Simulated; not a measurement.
## Bands by layer and vacuum level of the (001) face of hcp Sc (6-atom slab)

How far below the vacuum do the levels of the (001) face of hcp Sc (6-atom slab) lie, and where along the normal do they sit?

Program: an electronic-structure code. Level of theory: DFT, PBEsol, plane-wave PAW, default files, scalar-relativistic. Results are calculated unless marked as measured.

## 1. Set-up

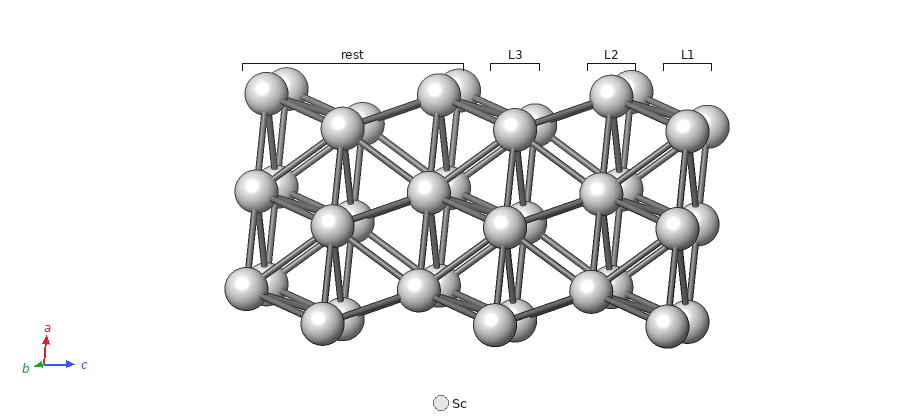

The starting structure, seen from the side, with the c axis across the page (scandium white). 3×2×1 cells are drawn.

The cell holds 6 atoms: 6 Sc. Cell: a = 3.309 Å, b = 3.309 Å, c = 29.183 Å, α = 90.0°, β = 90.0°, γ = 120.0°. It derives from Sc. How the cell was made: stoichiometric; both faces alike. Regions: L1, 1 atom (1 Sc); L2, 1 atom (1 Sc); L3, 1 atom (1 Sc); rest, 3 atoms (3 Sc). Vacuum lies along c.

## 2. Relaxation

The cut or typed positions aren't at rest, and spectra shift with geometry, so the relaxation comes first. 2 atoms are held to stand for the bulk.

Contents of input.yaml:

```yaml
crystal:
  lattice:
    - [3.309, 0.0, 0.0]
    - [-1.6545, 2.8656780611, 0.0]
    - [0.0, 0.0, 29.18325]
  atoms:
    - { symbol: Sc, position: [0.333333333, 0.666666667, 0.725870148] }
    - { symbol: Sc, position: [0.666666667, 0.333333333, 0.635522089] }
    - { symbol: Sc, position: [0.333333333, 0.666666667, 0.54517403] }
    - { symbol: Sc, position: [0.666666667, 0.333333333, 0.45482597] }
    - { symbol: Sc, position: [0.333333333, 0.666666667, 0.364477911] }
    - { symbol: Sc, position: [0.666666667, 0.333333333, 0.274129852] }
kpoints:
  mp_grid: { grid: [12, 12, 1] }
scf:
  occupations: { method: fermi_dirac, width: 0.05 }
  n_extra_bands: 8
hamiltonian:
  xc: pbesol
  pseudopotentials: { kind: paw }
output:
  forces: true
  write_potential: true
  volumetric_format: []
relax:
  f_tol: 0.03
  max_steps: 45
  constraints: [{ sites: [2, 3] }]
```

On the command line:

```bash
$ dft run input.yaml --threads 4 --pin off --max-ram 10240MiB --backend cpu --events-out ev --progress --plain --runs-dir out
```

Numbers of over 12 decimals in the logs are rounded to 6 here.

Output:

```text
scf.n_extra_bands = 8 over 33 filled bands (N_el = 66.0): the run solves 41 bands
Engine: dft, aarch64-unknown-linux-gnu
Pseudopotentials: kind: paw
Pseudopotential: Sc, paw, valence charge 11, recommended cutoff 420 eV (normal), Sc.paw
Functional definition: PBEsol
  exchange = pbesol_x
  correlation = pbesol_c
Crystal: 6 atoms, lattice volume = 276.731 Å³
Basis set: ecut = 420 eV, 5521 PW (Γ), exchange–correlation on 48×48×400 points (8 copies of the dense FFT grid, shifted against one another)
Bands: 41, of which v1, the nominal top of the filled ones, is band 33 counted from 1 (32 counted from 0)
Symmetry: 12 space group operations
Space group: P-3m1 (ITA 164), of the structure as read, at distance tolerance 6.5e-5 Å
k-points: 19 of 144
Non-local potential: Sc, projectors of the file, l = 0: 3, l = 1: 2, l = 2: 3, l = 3: 1
PAW form: soft (Blöchl's): semilocal exchange-correlation on the pseudo side does not see the compensation charge
PAW frozen core: Sc, regenerated for the run's functional, and the local potential with it (the file was generated under x = pbe(κ = 0.804, μ = 0.219515), c = pbe(β = 0.066725))
PAW one-centre angular grid: Sc, 590 points (default); XC on 64 Gauss nodes
Initial density: superposition of atomic densities (neutral atoms: chi_scale 0, normalization atom), corrected by the library's trained network
Initial wavefunctions: pseudopotential atomic-orbital guess
Functional: x = pbesol(κ = 0.804, μ = 0.123457), c = pbesol(β = 0.046)
SCF iter   1: F=—  HF=-12666.539372 eV  |F-HF|=—  |Δ(HF+E_count)|=         —  Δρ=4.23e-3  dr2=7.60e-1  ethr=1.77e-3  ⟨swp⟩=9.1  Hψ=3824  notcnv=0
preconditioner: auto → LDOS  [metal: Δε(μ)=0.006 eV  Ē_g=1.998 eV  σ=0.050 eV  W_gap=0.03  n_scr=18 (ndim 8)  ℏωp=9.5 eV  f_vac=0.401  D(μ)=15.66/eV (n_scr^D=154)  β→1.0]
SCF iter   2: F=—  HF=-12666.520987 eV  |F-HF|=—  |Δ(HF+E_count)|=   1.84e-2  Δρ=1.83e-3  dr2=1.37e-2  ethr=1.15e-3  ⟨swp⟩=2.1  Hψ=1035  notcnv=0
SCF iter   3: F=—  HF=-12666.520517 eV  |F-HF|=—  |Δ(HF+E_count)|=   4.70e-4  Δρ=4.47e-4  dr2=3.18e-3  ethr=2.07e-5  ⟨swp⟩=2.4  Hψ=1153  notcnv=0
SCF iter   4: F=—  HF=-12666.520482 eV  |F-HF|=—  |Δ(HF+E_count)|=   3.52e-5  Δρ=1.85e-4  dr2=3.98e-4  ethr=4.82e-6  ⟨swp⟩=1.3  Hψ=785  notcnv=0
SCF iter   5: F=—  HF=-12666.520469 eV  |F-HF|=—  |Δ(HF+E_count)|=   1.34e-5  Δρ=6.98e-5  dr2=3.91e-5  ethr=6.03e-7  ⟨swp⟩=1.4  Hψ=788  notcnv=0
SCF iter   6: F=-12666.520468 eV  HF=-12666.520471 eV  |F-HF|=2.38e-6  |Δ(HF+E_count)|=   2.23e-6  Δρ=1.98e-5  dr2=3.52e-6  ethr=3.41e-8  ⟨swp⟩=11.7  Hψ=6561  notcnv=0
SCF 1 converged in 6 iterations: F = -12666.520468 eV  dr2 = 3.52e-6
  Residual-converged pass: ⟨swp⟩=1.1  Hψ=856  notcnv=0  max |occ|·‖R‖ = 7.1e-9 eV (tolerance 1.0e-8 eV)  dr2=3.52e-6  dr2_onsite=5.49e-8  max |Δocc| = 4.6e-10
  greatest PAW one-centre occupation: 0.998 electrons in one spin orbital (limit 2), on the Sc atom at site 3 (counted from 0), in its partial waves of l = 0
relax step   1: F+E_penalty+E_count = -12666.52046836 eV  Δ(F+E_penalty+E_count) = +0.000e0 eV  max|allowed force component| = 3.741e-1 eV/Å  Δτ_max = 0.0000 Å  (6 SCF iters, dr2 threshold 2.25e-5 eV, accepted)
Initial density: handed on by an earlier stage of this run
Initial wavefunctions: those handed on with the density
SCF iter   1: F=—  HF=-12666.760507 eV  |F-HF|=—  |Δ(HF+E_count)|=         —  Δρ=9.78e-3  dr2=3.42e0  ethr=3.10e-3  ⟨swp⟩=4.8  Hψ=1942  notcnv=0
preconditioner: auto → LDOS  [metal: Δε(μ)=0.007 eV  Ē_g=2.058 eV  σ=0.050 eV  W_gap=0.04  n_scr=18 (ndim 8)  ℏωp=9.5 eV  f_vac=0.421  D(μ)=12.99/eV (n_scr^D=128)  β→1.0]
SCF iter   2: F=—  HF=-12666.629860 eV  |F-HF|=—  |Δ(HF+E_count)|=   1.31e-1  Δρ=4.80e-3  dr2=4.13e-1  ethr=3.10e-3  ⟨swp⟩=2.0  Hψ=1054  notcnv=0
SCF iter   3: F=—  HF=-12666.611381 eV  |F-HF|=—  |Δ(HF+E_count)|=   1.85e-2  Δρ=2.00e-3  dr2=7.48e-2  ethr=6.25e-4  ⟨swp⟩=2.3  Hψ=1052  notcnv=0
SCF iter   4: F=—  HF=-12666.608562 eV  |F-HF|=—  |Δ(HF+E_count)|=   2.82e-3  Δρ=7.34e-4  dr2=8.16e-3  ethr=1.13e-4  ⟨swp⟩=1.9  Hψ=913  notcnv=0
SCF iter   5: F=—  HF=-12666.608186 eV  |F-HF|=—  |Δ(HF+E_count)|=   3.76e-4  Δρ=2.07e-4  dr2=9.99e-4  ethr=1.24e-5  ⟨swp⟩=1.9  Hψ=864  notcnv=0
SCF iter   6: F=—  HF=-12666.608169 eV  |F-HF|=—  |Δ(HF+E_count)|=   1.67e-5  Δρ=6.96e-5  dr2=5.11e-5  ethr=1.51e-6  ⟨swp⟩=1.7  Hψ=817  notcnv=0
SCF iter   7: F=-12666.608167 eV  HF=-12666.608170 eV  |F-HF|=3.61e-6  |Δ(HF+E_count)|=   1.61e-6  Δρ=2.81e-5  dr2=8.20e-6  ethr=1.32e-8  ⟨swp⟩=12.0  Hψ=6833  notcnv=0
SCF 2 converged in 7 iterations: F = -12666.608167 eV  dr2 = 8.20e-6
relax step   2: F+E_penalty+E_count = -12666.60816689 eV  Δ(F+E_penalty+E_count) = -8.770e-2 eV  max|allowed force component| = 1.146e-1 eV/Å  Δτ_max = 0.1909 Å  (7 SCF iters, dr2 threshold 8.74e-6 eV, accepted)
SCF iter   1: F=—  HF=-12666.704251 eV  |F-HF|=—  |Δ(HF+E_count)|=         —  Δρ=7.83e-3  dr2=4.24e0  ethr=3.10e-3  ⟨swp⟩=4.0  Hψ=1854  notcnv=0
preconditioner: auto → LDOS  [metal: Δε(μ)=0.012 eV  Ē_g=2.069 eV  σ=0.050 eV  W_gap=0.06  n_scr=18 (ndim 8)  ℏωp=9.5 eV  f_vac=0.428  D(μ)=13.22/eV (n_scr^D=140)  β→1.0]
SCF iter   2: F=—  HF=-12666.626837 eV  |F-HF|=—  |Δ(HF+E_count)|=   7.74e-2  Δρ=3.22e-3  dr2=1.46e-1  ethr=3.10e-3  ⟨swp⟩=1.6  Hψ=964  notcnv=0
SCF iter   3: F=—  HF=-12666.619919 eV  |F-HF|=—  |Δ(HF+E_count)|=   6.92e-3  Δρ=1.48e-3  dr2=2.82e-2  ethr=2.21e-4  ⟨swp⟩=2.7  Hψ=1070  notcnv=0
SCF iter   4: F=—  HF=-12666.619698 eV  |F-HF|=—  |Δ(HF+E_count)|=   2.21e-4  Δρ=6.55e-4  dr2=4.36e-3  ethr=4.27e-5  ⟨swp⟩=2.0  Hψ=1027  notcnv=0
SCF iter   5: F=—  HF=-12666.619554 eV  |F-HF|=—  |Δ(HF+E_count)|=   1.44e-4  Δρ=1.71e-4  dr2=9.30e-4  ethr=6.60e-6  ⟨swp⟩=2.0  Hψ=894  notcnv=0
SCF iter   6: F=—  HF=-12666.619575 eV  |F-HF|=—  |Δ(HF+E_count)|=   2.06e-5  Δρ=7.51e-5  dr2=4.34e-5  ethr=1.41e-6  ⟨swp⟩=1.3  Hψ=786  notcnv=0
SCF iter   7: F=—  HF=-12666.619287 eV  |F-HF|=—  |Δ(HF+E_count)|=   2.88e-4  Δρ=2.97e-5  dr2=2.56e-5  ethr=6.57e-8  ⟨swp⟩=2.8  Hψ=1488  notcnv=0
SCF iter   8: F=—  HF=-12666.619287 eV  |F-HF|=—  |Δ(HF+E_count)|=   7.83e-7  Δρ=8.58e-6  dr2=1.08e-6  ethr=3.87e-8  ⟨swp⟩=1.3  Hψ=787  notcnv=0
SCF iter   9: F=—  HF=-12666.619288 eV  |F-HF|=—  |Δ(HF+E_count)|=   3.09e-7  Δρ=4.96e-6  dr2=3.84e-7  ethr=1.63e-9  ⟨swp⟩=2.1  Hψ=943  notcnv=0
SCF iter  10: F=-12666.619288 eV  HF=-12666.619288 eV  |F-HF|=1.26e-8  |Δ(HF+E_count)|=   2.37e-8  Δρ=1.39e-6  dr2=2.50e-8  ethr=1.52e-10  ⟨swp⟩=8.3  Hψ=5177  notcnv=0
SCF 3 converged in 10 iterations: F = -12666.619288 eV  dr2 = 2.50e-8
  greatest PAW one-centre occupation: 0.998 electrons in one spin orbital (limit 2), on the Sc atom at site 4 (counted from 0), in its partial waves of l = 0
relax step   3: F+E_penalty+E_count = -12666.61928778 eV  Δ(F+E_penalty+E_count) = -1.112e-2 eV  max|allowed force component| = 1.900e-2 eV/Å  Δτ_max = 0.1252 Å  (10 SCF iters, accepted)
NSCF: frozen V_eff on 19 k-points
the band table was solved once a step of the walk had ended and its energy, with any forces and stress, was formed, with the checks that follow a solve (3647 applications of the Hamiltonian). They found nothing against the state; the energy, forces and stress were not computed again (output.eigenvalues in the input reference)
WARN: The output density's exchange-correlation potential varies sharply where the density is thin. Do not read a vacuum level from v_tot or v_xc, or from such a field of the output density. On a cell that repeats whose density bears no net charge and no dipole along the vacuum's axis use v_es (v_loc + v_h of the components); under efield.dipole_correction with no amplitude use v_es + v_field, which holds any externa [...]
SCF converged after 10 iterations
Free energy (F): -12666.619288 eV
Harris-Foulkes:  -12666.619288 eV  (|F-HF|=1.26e-8)
Internal energy: -12666.489354 eV  (E = F + TS)
E sigma→0 (E₀):  -12666.554321 eV
Entropy (-TS):   -0.129933 eV (-21.656 meV/atom)
Fermi energy:    3.367573 eV
--- Per-component energies (eV) ---
  E_band       = -1395.178053
  E_kinetic    = 1560.481247
  E_local      = -52687.556981  (includes V_loc(G=0)·N_el)
  E_nonlocal   = 508.304053
  E_hartree    = 25343.246353
  E_xc         = -616.311396
  E_vxc        = -766.332827  (∫ρ·V_xc dr)
  E_paw        = -5592.854211  (= ΣΔE_a)
  E_vpaw       = -696.607707  (= ΣTr[D̂ρ^β])
  E_aug_tail   = 0.000061  (compensation charges beyond the density's cutoff)
  E_ewald      = 18817.427370
  E_core_change = 0.774150  (= ΣΔE_core)
  E_smearing   = -0.129933  (= −TS)
  E_closure    = -0.000000  (closes the sum)
  Σ components = -12666.619288   (vs F -12666.619288, Δ=0.00e0)
--- Forces (eV/Å), atoms counted from 1 ---
  atom   1  Sc    -0.00000000    -0.00000000     0.01899871
  atom   2  Sc     0.00000000     0.00000000     0.01423300
  atom   3  Sc     0.00000000    -0.00000000    -0.22618823
  atom   4  Sc     0.00000000     0.00000000     0.22618823
  atom   5  Sc     0.00000000    -0.00000000    -0.01423300
  atom   6  Sc     0.00000000     0.00000000    -0.01899871
  max |Σ_I F_I| component: 3.70e-17 eV/Å
--- Band table (eV; the first three rows and the last of 19) ---
  k-point 0: bands = [... 29 lower, 1.5469, 3.4169, 3.4233, 4.0129, 4.2900, 4.5799, 4.6969, 4.6969, ... 4 higher]
  k-point 1: bands = [... 29 lower, 1.6746, 3.4415, 3.4498, 3.8864, 4.1444, 4.4567, 4.5989, 4.6292, ... 4 higher]
  k-point 2: bands = [... 29 lower, 2.0202, 3.4461, 3.4626, 3.5999, 3.8633, 4.1961, 4.2620, 4.2733, ... 4 higher]
  k-point 18: bands = [... 29 lower, 2.9139, 2.9143, 2.9143, 2.9541, 3.3503, 3.3503, 3.7266, 3.7266, ... 4 higher]
--- Relaxed structure (3 steps of the walk, 3 accepted, 0 SCFs on fresh bases) ---
  F+E_penalty+E_count = -12666.61928778 eV   max|allowed force component| = 1.900e-2 eV/Å
  atoms:
    - { symbol: Sc, position: [0.333333, 0.666667, 0.715038] }
    - { symbol: Sc, position: [0.666667, 0.333333, 0.631557] }
    - { symbol: Sc, position: [0.333333, 0.666667, 0.54517403] }
    - { symbol: Sc, position: [0.666667, 0.333333, 0.45482597] }
    - { symbol: Sc, position: [0.333333, 0.666667, 0.368443] }
    - { symbol: Sc, position: [0.666667, 0.333333, 0.284962] }
```

Run time: 7.9 s. Hardware: 4 threads of Arm Neoverse V2, shared host; peak memory 0.74 GiB.

Step by step:

| step | energy less that of the first step (eV) | largest force component (eV/Å) |
| --- | --- | --- |
| 1 | 0.0000 | 0.3741 |
| 2 | -0.0877 | 0.1146 |
| 3 | -0.0988 | 0.0190 |

The run keeps the 12 symmetry operations that it works with, so distortions that break them were not tested.

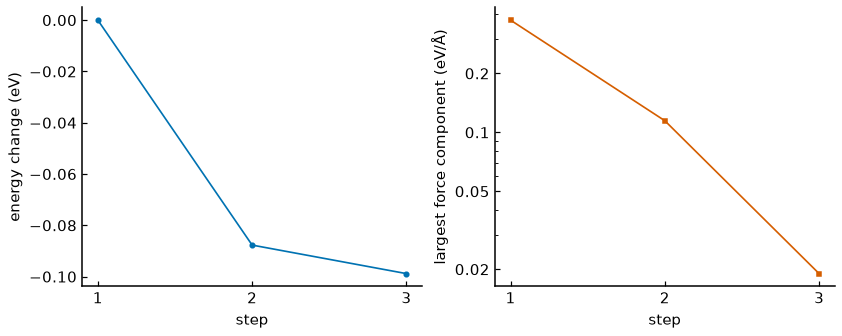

Energy and largest force along the relaxation.

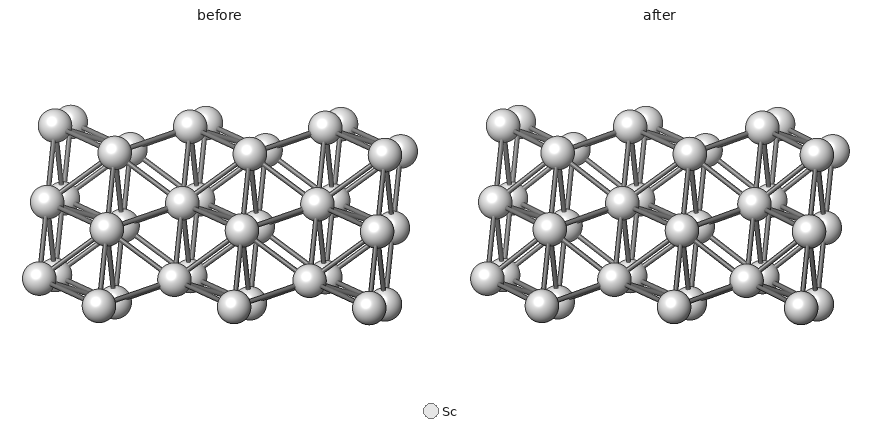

Before and after, at one scale.

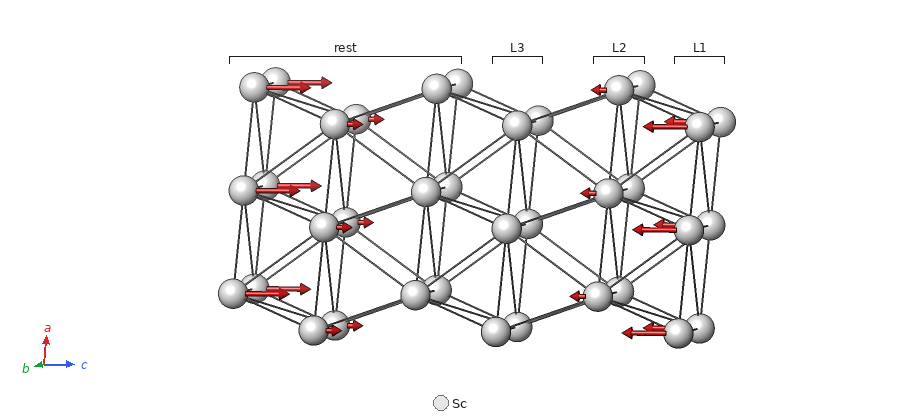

Displacements in the relaxation, exaggerated; the longest in the cell stands for 0.32 Å. 3×2×1 cells are drawn.

The atoms that moved most (Å):

| atom | dx | dy | dz | length |
| --- | --- | --- | --- | --- |
| Sc1 | 0.000 | 0.000 | -0.316 | 0.316 |
| Sc6 | 0.000 | 0.000 | 0.316 | 0.316 |
| Sc5 | 0.000 | 0.000 | 0.116 | 0.116 |
| Sc2 | 0.000 | 0.000 | -0.116 | 0.116 |

Final coordinates:

```xyz
6
Lattice="3.3090 0.0000 0.0000 -1.6545 2.8657 0.0000 0.0000 0.0000 29.1833" Properties=species:S:1:pos:R:3
Sc    0.0000    1.9105   20.8671
Sc    1.6545    0.9552   18.4309
Sc    0.0000    1.9105   15.9100
Sc    1.6545    0.9552   13.2733
Sc    0.0000    1.9105   10.7524
Sc    1.6545    0.9552    8.3161
```

This step gave:

```
free energy               : -12666.6193 eV
energy at zero smearing   : -12666.5543 eV
smearing term TS          : 0.1299 eV
Fermi energy              : 3.368 eV
symmetry operations       : 12
work function, upper face : 3.519 eV
work function, lower face : 3.519 eV
```

The relaxation ends 16 meV an atom lower, with a largest force component of 0.019 eV/Å on the free atoms.

(Continued in part 2 of 3.)

[Logs are printed without paths, hosts, clocks, repeated set-up lines and the standing remarks that a program may print on its own settings, such as how far it seeks lower states.]

[Hosts, paths, dates, database ids (printed as entryN), source tags and the programs' standing remarks are cut or masked in the printed files.]

[Maps of the electrostatic potential energy from the program leave out the sawtooth potential of an applied field or a dipole correction, so their vacuum need not be flat; work functions include it.]
